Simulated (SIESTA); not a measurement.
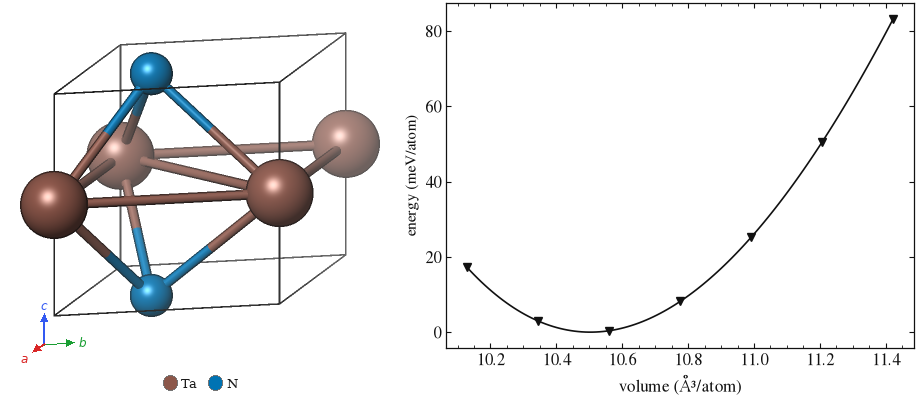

The picture above shows the energy against volume for TaN, space group P-6m2 (No. 187). The conventional cell is drawn beside the plot.

Cell as given: a = 2.938 Å, b = 2.938 Å, c = 2.883 Å, α = 90.00°, β = 90.00°, γ = 120.00°; 2 atoms.

Computed with SIESTA 5.4.2: DFT in numerical atomic orbitals with pseudopotentials, non-collinear spins; energies at scaled volumes of the given cell, shape and fractions fixed, counted from the fit's minimum, third-order Birch-Murnaghan fit. Level: PBEGcGxLO, spin-orbit coupling, noncollinear.

| setting | value |
| --- | --- |
| k mesh | 8×8×7 |
| occupations | Fermi–Dirac |
| smearing width | 0.05 eV |
| potentials | PseudoDojo 0.4 standard NC |
| program settings | basis TZP, mesh cutoff 800 Ry |

> What equilibrium volume and bulk modulus follow from the curve?

A third-order Birch–Murnaghan fit gives V0 = 10.50 Å³/atom, B0 = 387 GPa and B′ = 4.6.

Keep in mind: short basis over semicore shells; shape and atomic fractions are frozen while scaling, which makes layered, chain and framework solids too stiff.

Cost: the PBEGcGxLO equation of state with spin-orbit coupling behind this (2 atoms in its input) took 28 min (wall time) on one thread of Arm Neoverse V2. The host was shared, so the time is rough.
